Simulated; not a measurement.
# Co3Ge2: tests of the settings, part 2 of 2

Aim, for Co3Ge2: relax the cell with several choices of functional.

DFT PBEsol, scalar-relativistic, plane waves, PAW for the base; runs at other levels say so in their headings and inputs. Earlier steps stand in the parts before. Steps at another level of theory say so in their titles or inputs.

### Step 4. Relaxation, functional: PBEsol

Input file input.yaml:

```yaml
crystal:
  lattice:
    - [3.9024008337, 0.0, 0.0]
    - [-1.9512004168, 3.3795782577, 0.0]
    - [0.0, 0.0, 4.84032033]
  atoms:
    - { symbol: Co, position: [0.6666666667, 0.3333333333, 0.24226979], spin: 0.92 }
    - { symbol: Co, position: [0.6666666667, 0.3333333333, 0.75773021], spin: 0.92 }
    - { symbol: Co, position: [0.0, 0.0, 0.5], spin: 0.47 }
    - { symbol: Ge, position: [0.0, 0.0, 0.0] }
    - { symbol: Ge, position: [0.3333333333, 0.6666666667, 0.5] }
basis:
  ecutwfc: 420
kpoints:
  mp_grid: { grid: [12, 12, 8] }
hamiltonian:
  xc: pbesol
scf:
  occupations: { method: gaussian, width: 0.1 }
output:
  forces: true
  stress: true
  eigenvalues: true
  populations: true
magnetization:
  spin_polarized: true
relax:
  adjacent_minimum: "off"
  f_tol: 0.01
  max_steps: 60
  cell: { stress_tol: 0.05 }
```

Run with:

```sh
$ dft run input.yaml --threads 1 --pin off --max-ram 2560MiB --backend cpu --events-out ev --progress --plain --runs-dir out
```

The program printed:

```text
Warning: RAYON_NUM_THREADS=1 ignored (pool sized by the plan → 1); use --threads N
Engine: dft, x86_64-unknown-linux-gnu
Pseudopotentials: kind: paw
Pseudopotential: Co, paw, valence charge 17, recommended cutoff 420 eV (normal), Co.paw
Pseudopotential: Ge, paw, valence charge 14, recommended cutoff 420 eV (normal), Ge.paw
Functional definition: PBEsol
  exchange = pbesol_x
  correlation = pbesol_c
Crystal: 5 atoms, lattice volume = 63.836 Å³
Basis set: ecut = 420 eV, 1265 PW (Γ), exchange–correlation on 54×54×72 points (8 copies of the dense FFT grid, shifted against one another)
Bands: 49, of which v1, the nominal top of the filled ones, is band 40 counted from 1 (39 counted from 0)
Symmetry: 12 space group operations
Space group: P-6m2 (ITA 187), of the structure as read, at distance tolerance 4.0e-5 Å
Magnetic group: BNS 187.209 (UNI 1439), of the structure as read, at distance tolerance 4.0e-5 Å
k-points: 95 of 1152 (time reversal used)
Non-local potential: Co, projectors of the file, l = 0: 3, l = 1: 2, l = 2: 3, l = 3: 1
Non-local potential: Ge, projectors of the file, l = 0: 2, l = 1: 2, l = 2: 3, l = 3: 1
PAW form: soft (Blöchl's): semilocal exchange-correlation on the pseudo side does not see the compensation charge
PAW frozen core: Co, regenerated for the run's functional, and the local potential with it (the file was generated under x = pbe(κ = 0.804, μ = 0.2195149727645171), c = pbe(β = 0.06672455060314922))
PAW frozen core: Ge, regenerated for the run's functional, and the local potential with it (the file was generated under x = pbe(κ = 0.804, μ = 0.2195149727645171), c = pbe(β = 0.06672455060314922))
PAW one-centre angular grid: Co, 590 points (default); XC on 64 Gauss nodes
PAW one-centre angular grid: Ge, 590 points (default); XC on 64 Gauss nodes
Initial density: superposition of atomic densities (chi_scale 0.1, normalization cell)
Starting moments: Σ|m| = 2.31 μB on 3 of 5 sites
Initial wavefunctions: pseudopotential atomic-orbital guess
Functional: x = pbesol(κ = 0.804, μ = 0.12345679012345678), c = pbesol(β = 0.046)
iter 1 solved again at ethr=2.96e-3 eV; its pass at ethr=3.10e-3 eV (dr2=2.34e0 eV) is discarded
SCF iter   1: F=—  HF=-23783.180005 eV  |F-HF|=—  |Δ(HF+E_count)|=         —  Δρ=5.17e-2 (↑2.84e-2 ↓5.17e-2)  dr2=2.37e0  dr2_m=1.38e-1  M=2.305 μB ∫|m|=2.513 μB  β_m=0.30  ethr=2.96e-3  ⟨swp⟩=1.5  Hψ=40359  notcnv=0
Mixer restart at iter 1: flushing history
preconditioner: auto → Kerker (q_TF=auto, 2.827 Å⁻¹)  [metal: Δε(μ)=0.002 eV  Ē_g=14.728 eV  σ=0.100 eV  W_gap=0.01  n_scr=22 (ndim 8)  ℏωp=34.5 eV  f_vac=0.000  D(μ)=6.85/eV (n_scr^D=96)]
spin=Collinear: Kerker preconditioning applied to the charge; magnetization (m = ρ↑ − ρ↓) channel mixes plain (no charge-response kernel on spin).
SCF iter   2: F=—  HF=-23783.238662 eV  |F-HF|=—  |Δ(HF+E_count)|=   5.87e-2  Δρ=2.22e-2 (↑2.15e-2 ↓2.22e-2)  dr2=1.36e0  dr2_m=9.12e-2  M=2.304 μB ∫|m|=2.541 μB  β_m=0.36  ethr=2.96e-3  ⟨swp⟩=2.1  Hψ=12943  notcnv=0
SCF iter   3: F=—  HF=-23784.937651 eV  |F-HF|=—  |Δ(HF+E_count)|=    1.70e0  Δρ=2.09e-2 (↑2.09e-2 ↓1.69e-2)  dr2=1.40e0  dr2_m=4.02e-2  M=2.270 μB ∫|m|=2.540 μB  β_m=0.40  ethr=1.72e-3  ⟨swp⟩=2.0  Hψ=11894  notcnv=0  defer=552
SCF iter   4: F=—  HF=-23786.476528 eV  |F-HF|=—  |Δ(HF+E_count)|=    1.54e0  Δρ=1.29e-2 (↑1.29e-2 ↓1.27e-2)  dr2=8.41e-1  dr2_m=5.72e-3  M=2.181 μB ∫|m|=2.494 μB  β_m=0.62  ethr=1.72e-3  ⟨swp⟩=2.1  Hψ=12349  notcnv=0  defer=592
SCF iter   5: F=—  HF=-23786.673821 eV  |F-HF|=—  |Δ(HF+E_count)|=   1.97e-1  Δρ=1.51e-2 (↑1.51e-2 ↓1.31e-2)  dr2=2.75e-1  dr2_m=4.34e-3  M=2.039 μB ∫|m|=2.397 μB  β_m=0.57  ethr=1.06e-3  ⟨swp⟩=3.0  Hψ=16025  notcnv=0  defer=588
SCF iter   6: F=—  HF=-23786.682308 eV  |F-HF|=—  |Δ(HF+E_count)|=         —  Δρ=1.46e-2 (↑1.46e-2 ↓5.41e-3)  dr2=1.24e-1  dr2_m=1.79e-2  M=1.947 μB ∫|m|=2.291 μB  β_m=0.57  ethr=3.49e-4  ⟨swp⟩=2.0  Hψ=13718  notcnv=0  defer=584
Mixer restart at iter 6: flushing history
SCF iter   7: F=—  HF=-23786.751231 eV  |F-HF|=—  |Δ(HF+E_count)|=   6.89e-2  Δρ=2.44e-3 (↑2.28e-3 ↓2.44e-3)  dr2=8.91e-3  dr2_m=1.68e-3  M=1.970 μB ∫|m|=2.306 μB  β_m=0.63  ethr=1.57e-4  ⟨swp⟩=2.0  Hψ=17924  notcnv=0  defer=584
SCF iter   8: F=—  HF=-23786.753825 eV  |F-HF|=—  |Δ(HF+E_count)|=   2.59e-3  Δρ=4.98e-3 (↑4.98e-3 ↓4.08e-3)  dr2=3.75e-2  dr2_m=2.19e-4  M=1.979 μB ∫|m|=2.309 μB  β_m=0.63  ethr=1.13e-5  ⟨swp⟩=2.0  Hψ=17980  notcnv=0  defer=582
SCF iter   9: F=—  HF=-23786.753654 eV  |F-HF|=—  |Δ(HF+E_count)|=   1.71e-4  Δρ=1.18e-3 (↑1.18e-3 ↓9.23e-4)  dr2=1.44e-3  dr2_m=1.28e-4  M=1.989 μB ∫|m|=2.316 μB  β_m=0.80  ethr=1.13e-5  ⟨swp⟩=2.0  Hψ=18268  notcnv=0  defer=581
SCF iter  10: F=—  HF=-23786.754274 eV  |F-HF|=—  |Δ(HF+E_count)|=   6.20e-4  Δρ=6.13e-4 (↑5.81e-4 ↓6.13e-4)  dr2=6.51e-4  dr2_m=4.49e-6  M=1.984 μB ∫|m|=2.312 μB  β_m=0.89  ethr=1.82e-6  ⟨swp⟩=2.0  Hψ=17244  notcnv=0  defer=580
SCF iter  11: F=—  HF=-23786.754354 eV  |F-HF|=—  |Δ(HF+E_count)|=   7.96e-5  Δρ=1.00e-3 (↑8.43e-4 ↓1.00e-3)  dr2=1.51e-3  dr2_m=5.87e-6  M=1.983 μB ∫|m|=2.310 μB  β_m=0.73  ethr=8.24e-7  ⟨swp⟩=2.0  Hψ=16675  notcnv=0  defer=581
SCF iter  12: F=—  HF=-23786.754197 eV  |F-HF|=—  |Δ(HF+E_count)|=   1.56e-4  Δρ=1.71e-4 (↑1.56e-4 ↓1.71e-4)  dr2=6.80e-5  dr2_m=2.97e-7  M=1.981 μB ∫|m|=2.308 μB  β_m=0.84  ethr=8.24e-7  ⟨swp⟩=2.0  Hψ=16639  notcnv=0  defer=580
SCF iter  13: F=—  HF=-23786.754203 eV  |F-HF|=—  |Δ(HF+E_count)|=   5.33e-6  Δρ=9.97e-5 (↑8.07e-5 ↓9.97e-5)  dr2=2.14e-5  dr2_m=2.29e-7  M=1.981 μB ∫|m|=2.307 μB  β_m=0.76  ethr=8.60e-8  ⟨swp⟩=2.0  Hψ=14173  notcnv=0  defer=580
SCF iter  14: F=—  HF=-23786.754199 eV  |F-HF|=—  |Δ(HF+E_count)|=   3.93e-6  Δρ=6.33e-5 (↑6.33e-5 ↓3.39e-5)  dr2=5.31e-6  dr2_m=1.70e-7  M=1.981 μB ∫|m|=2.307 μB  β_m=0.79  ethr=2.71e-8  ⟨swp⟩=2.1  Hψ=14003  notcnv=0  defer=580
SCF iter  15: F=—  HF=-23786.754199 eV  |F-HF|=—  |Δ(HF+E_count)|=   1.21e-7  Δρ=3.60e-5 (↑3.13e-5 ↓3.60e-5)  dr2=1.77e-6  dr2_m=4.73e-8  M=1.981 μB ∫|m|=2.308 μB  β_m=0.89  ethr=6.72e-9  ⟨swp⟩=2.0  Hψ=11905  notcnv=0  defer=580
SCF iter  16: F=—  HF=-23786.754199 eV  |F-HF|=—  |Δ(HF+E_count)|=   1.90e-7  Δρ=2.73e-5 (↑1.28e-5 ↓2.73e-5)  dr2=8.04e-7  dr2_m=4.52e-8  M=1.981 μB ∫|m|=2.308 μB  β_m=0.95  ethr=2.24e-9  ⟨swp⟩=1.7  Hψ=9640  notcnv=0  defer=580
SCF iter  17: F=—  HF=-23786.754199 eV  |F-HF|=—  |Δ(HF+E_count)|=   6.70e-8  Δρ=1.02e-5 (↑8.29e-6 ↓1.02e-5)  dr2=1.27e-7  dr2_m=1.90e-9  M=1.981 μB ∫|m|=2.308 μB  β_m=0.97  ethr=1.02e-9  ⟨swp⟩=2.0  Hψ=11635  notcnv=0  defer=580
SCF iter  18: F=—  HF=-23786.754199 eV  |F-HF|=—  |Δ(HF+E_count)|=   2.10e-8  Δρ=4.29e-6 (↑2.48e-6 ↓4.29e-6)  dr2=1.84e-8  dr2_m=7.92e-10  M=1.981 μB ∫|m|=2.308 μB  β_m=0.95  ethr=1.61e-10  ⟨swp⟩=2.0  Hψ=11220  notcnv=0  defer=580
SCF iter  19: F=-23786.754199 eV  HF=-23786.754199 eV  |F-HF|=5.62e-9  |Δ(HF+E_count)|=  4.37e-10  Δρ=1.91e-6 (↑1.33e-6 ↓1.91e-6)  dr2=5.17e-9  dr2_m=9.65e-11  M=1.981 μB ∫|m|=2.308 μB  ethr=2.33e-11  ⟨swp⟩=7.2  Hψ=34073  notcnv=0
SCF 1 converged in 19 iterations: F = -23786.754199 eV  dr2 = 5.17e-9
relax step   1: F+E_penalty+E_count = -23786.75419895 eV  Δ(F+E_penalty+E_count) = +0.000e0 eV  max|allowed force component| = 4.560e-3 eV/Å  Δτ_max = 0.0000 Å  P = -4.353 GPa  Ω = 63.836 Å³  (19 SCF iters, dr2 threshold 1.00e-7 eV, accepted)
[... 18 lines left out ...]
relax step   2: F+E_penalty+E_count = -23786.77356329 eV  Δ(F+E_penalty+E_count) = -1.936e-2 eV  max|allowed force component| = 2.386e-3 eV/Å  Δτ_max = 0.0000 Å  P = -1.611 GPa  Ω = 62.844 Å³  energy of the carried Pulay correction = +6.881e-4 eV  (10 SCF iters, dr2 threshold 5.00e-7 eV, accepted)
[... 16 lines left out ...]
relax step   3: F+E_penalty+E_count = -23786.77673938 eV  Δ(F+E_penalty+E_count) = -3.176e-3 eV  max|allowed force component| = 1.176e-3 eV/Å  Δτ_max = 0.0001 Å  P = +0.080 GPa  Ω = 62.275 Å³  energy of the carried Pulay correction = +1.087e-3 eV  (10 SCF iters, dr2 threshold 5.00e-7 eV, accepted)
[... 14 lines left out ...]
relax step   4: F+E_penalty+E_count = -23786.77672735 eV  Δ(F+E_penalty+E_count) = +1.203e-5 eV  max|allowed force component| = 4.500e-4 eV/Å  Δτ_max = 0.0000 Å  P = -0.001 GPa  Ω = 62.302 Å³  energy of the carried Pulay correction = +1.069e-3 eV  (9 SCF iters, dr2 threshold 1.71e-8 eV, accepted)
[... 17 lines left out ...]
relax step   5: F+E_penalty+E_count = -23786.77577144 eV  Δ(F+E_penalty+E_count) = +9.559e-4 eV  max|allowed force component| = 6.093e-4 eV/Å  Δτ_max = 0.0000 Å  P = -0.019 GPa  Ω = 62.302 Å³  stress off target by 1.98e-2 GPa  SCF on the basis re-selected at this cell (its energy is not comparable with the rows above)  (12 SCF iters)
basis re-selected at this cell: Δ(F+E_penalty+E_count) = +9.559e-4 eV, ΔP = -0.018 GPa vs the last step (what re-selecting the basis moved, of the pressure what is left beyond the Pulay correction that the steps carried, after the strain that the cell walked since its last selection, with what the two solves' SCF thresholds leave and, on support functions, any second-order correction that the steps lacked; it is no measure of the basis error at this ecutwfc). This SCF's stress stands 1.98e-2 GPa from its target on what of the cell is left free (relax.cell.stress_tol is 5.00e-2 GPa) and its largest allowed force component is 6.09e-4 eV/Å (relax.f_tol is 1.00e-2 eV/Å): within both
SCF converged after 12 iterations
Magnetization: 1.8527 μB (40.4264 up, 38.5736 down)
Absolute magnetization: 2.1531 μB (∫|ρ↑−ρ↓|, with the PAW one-centre terms)
Spin contamination: 0.0402 ħ² per cell (⟨S²⟩ above its minimum at these occupations)
Per-site moments (μB) at R_I (Å): [(0.7847244436224523, 0.9585874806489569), (0.7847244436224519, 0.9585874806489569), (0.3972988740451868, 0.9224137255738298), (-0.022816919852429465, 0.9890934221402609), (-0.01989822264934429, 0.9224137255738298)]
Free energy (F): -23786.775771 eV
Harris-Foulkes:  -23786.775771 eV  (|F-HF|=4.73e-11)
Internal energy: -23786.756150 eV  (E = F + TS)
E sigma→0 (E₀):  -23786.765961 eV
Entropy (-TS):   -0.019621 eV (-3.924 meV/atom)
Fermi energy:    16.440566 eV
--- Per-component energies (eV) ---
  E_band       = -910.574883
  E_kinetic    = 1596.497166
  E_local      = -13609.291059  (includes V_loc(G=0)·N_el)
  E_nonlocal   = 2219.940705
  E_hartree    = 5867.654965
  E_xc         = -626.808175
  E_vxc        = -747.976174  (∫ρ·V_xc dr)
  E_paw        = -8415.622632  (= ΣΔE_a)
  E_vpaw       = -2105.057078  (= ΣTr[D̂ρ^β])
  E_aug_tail   = 0.000847  (compensation charges beyond the density's cutoff)
  E_ewald      = -10821.529098
  E_core_change = 2.401130  (= ΣΔE_core)
  E_smearing   = -0.019621  (= −TS)
  E_closure    = 0.000000  (closes the sum)
  Σ components = -23786.775771   (vs F -23786.775771, Δ=0.00e0)
--- Forces (eV/Å), atoms counted from 1 ---
  atom   1  Co     0.00000000     0.00000000     0.00060933
  atom   2  Co     0.00000000     0.00000000    -0.00060933
  atom   3  Co    -0.00000000     0.00000000     0.00000000
  atom   4  Ge    -0.00000000    -0.00000000     0.00000000
  atom   5  Ge     0.00000000     0.00000000     0.00000000
  max |Σ_I F_I| component: 9.25e-17 eV/Å
--- Stress (GPa, compression-positive) ---
       -0.017909      -0.000000       0.000000
       -0.000000      -0.017909       0.000000
        0.000000       0.000000      -0.019829
  P = ⅓ Tr σ = -0.0185 GPa (-0.185 kbar)
--- Band table (eV; the first three rows and the last of 190) ---
  k-point 0 ↑: bands = ["-78.4730", "-78.4390", "-78.3130", "-42.3019", "-42.0374", "-41.8289", "-41.8289", "-41.7516", "-41.7382", "-41.7382", "-41.7311", "-41.7311", "-8.0741", "-8.0341", "-8.0341", "-7.9722", "-7.9722", "-7.8919", "-7.8695", "-7.8695", "-7.8673", "-7.8673", "3.8699", "8.5956", "10.8167", "11.7637", "11.7637", "12.9477", "13.4746", "13.4746", "13.5853", "13.5853", "14.4176", "14.4176", "15.4639", "15.4639", "15.8467", "16.0128", "16.0128", "17.3136", "18.9745", "18.9745", "19.8891", "20.5586", "20.5586", "21.1202", "22.7124", "23.1959", "23.1959"]
[... 3 lines left out ...]
--- Relaxed structure (4 steps of the walk, 4 accepted, 1 SCFs on fresh bases) ---
  F+E_penalty+E_count = -23786.77577144 eV   max|allowed force component| = 6.093e-4 eV/Å   (the final SCF, on the basis selected at the relaxed cell)
  cell:  # Å, volume = 62.3015 Å³
    - [3.873133183740046, -2.8650924211860535e-11, 0.0]
    - [-1.9365665918452106, 3.3542317293737076, 0.0]
    - [0.0, 0.0, 4.795604470983084]
  atoms:
    - { symbol: Co, position: [0.6666666666666667, 0.33333333333333326, 0.242289418570469] }
    - { symbol: Co, position: [0.6666666666666667, 0.33333333333333326, 0.7577105814295311] }
    - { symbol: Co, position: [-2.3684757860264055e-17, -1.4802973661453342e-17, 0.5000000000000001] }
    - { symbol: Ge, position: [-2.3684757860264055e-17, -1.4802973661453342e-17, 5.599847213446226e-22] }
    - { symbol: Ge, position: [0.3333333333333333, 0.6666666666666667, 0.5000000000000001] }
--- Löwdin populations: 5 sites ---
  site symbol       q [e]    m [muB]
     0     Co     16.5530     0.7938
     1     Co     16.5530     0.7938
     2     Co     16.6372     0.4010
     3     Ge     14.3842    -0.0452
     4     Ge     14.3494    -0.0520
  spilling = 0.006624 (of n_electrons = 79.000000)
```

Wall time 9.5 min (1 thread of Intel Xeon Platinum 8259CL at 2.50GHz (Skylake/Cascade Lake), shared host); peak memory 0.76 GiB.

The steps of the relaxation:

| step | energy from step 1 (eV/cell) | largest force component (eV/Å) | pressure (GPa) | volume (Å³) |
| --- | --- | --- | --- | --- |
| 1 | 0.0000 | 0.0046 | -4.35 | 63.84 |
| 2 | -0.0194 | 0.0024 | -1.61 | 62.84 |
| 3 | -0.0225 | 0.0012 | 0.08 | 62.27 |
| 4 | -0.0225 | 0.0004 | 0.00 | 62.30 |
| 5 | -0.0216 | 0.0006 | -0.02 | 62.30 |

Step 1 is the start. Step 5 repeats the geometry before it on a plane-wave basis chosen anew for that cell, so its energy need not be comparable with the rows above.

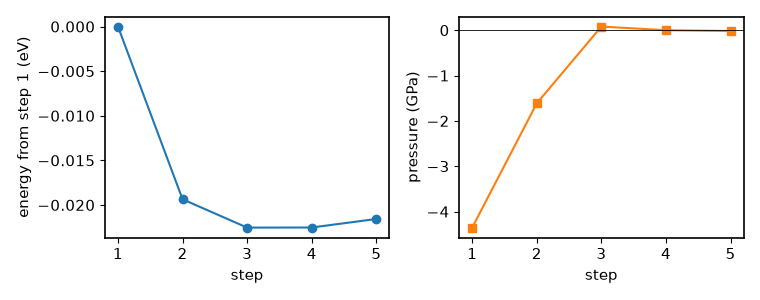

Energy and pressure along the relaxation.

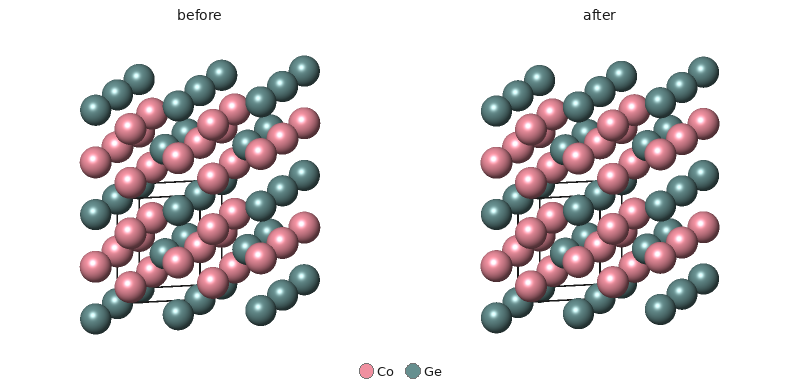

The structure before (left) and after (right) the relaxation, drawn at the same scale. The change is too small to see at this scale.

|  | before | after | change |
| --- | --- | --- | --- |
| a (Å) | 3.902 | 3.873 | -0.7 % |
| b (Å) | 3.902 | 3.873 | -0.7 % |
| c (Å) | 4.840 | 4.796 | -0.9 % |
| volume (Å³/atom) | 12.77 | 12.46 | -2.4 % |
| shortest distance (Å) | 2.253 | 2.236 | -0.7 % |
| space group (0.01 Å) | P-6m2 | P-6m2 | same |

Forces and stress were held to the start's 12 operations: a distortion of lower symmetry was not tested.

Read-out: -4757.3532 eV/atom at zero smearing, volume 12.46 Å³/atom and no gap on the mesh. Site moments in spheres: Co +0.78 (×2), Co +0.40 μB; cell moment 1.85 μB.

### Step 5. The sweep of the functional of a full relaxation side by side

Each run relaxed cell and atoms to zero pressure from the same start. Lengths are those of the conventional cell, space group P-6m2.

```
functional  a (Å)  c (Å)  volume (Å³/atom)  volume against the start  gap on the mesh (eV)  CPU time
       LDA  3.822  4.768             12.06                    -5.5 %                 metal    15 min
    PBEsol  3.873  4.796             12.46                    -2.4 %                 metal   9.4 min
```

Times: CPU seconds on a shared machine, a rough guide.

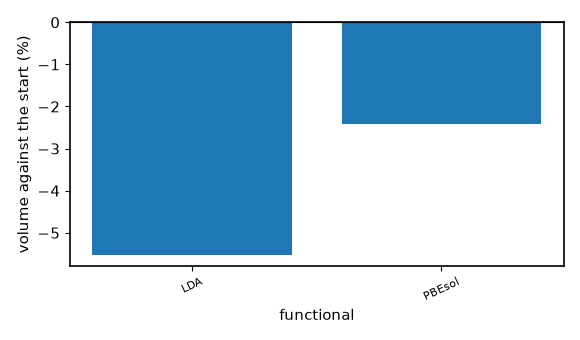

Relaxed volume, against the start.

### Step 6. What came out

This closing draws on all 2 parts.

```
                              quantity                      value
relaxed volume by functional (Å³/atom)  LDA: 12.06; PBEsol: 12.46
```

What this shows: The relaxed volumes span 3.3 %, from LDA (smallest) to PBEsol (largest).
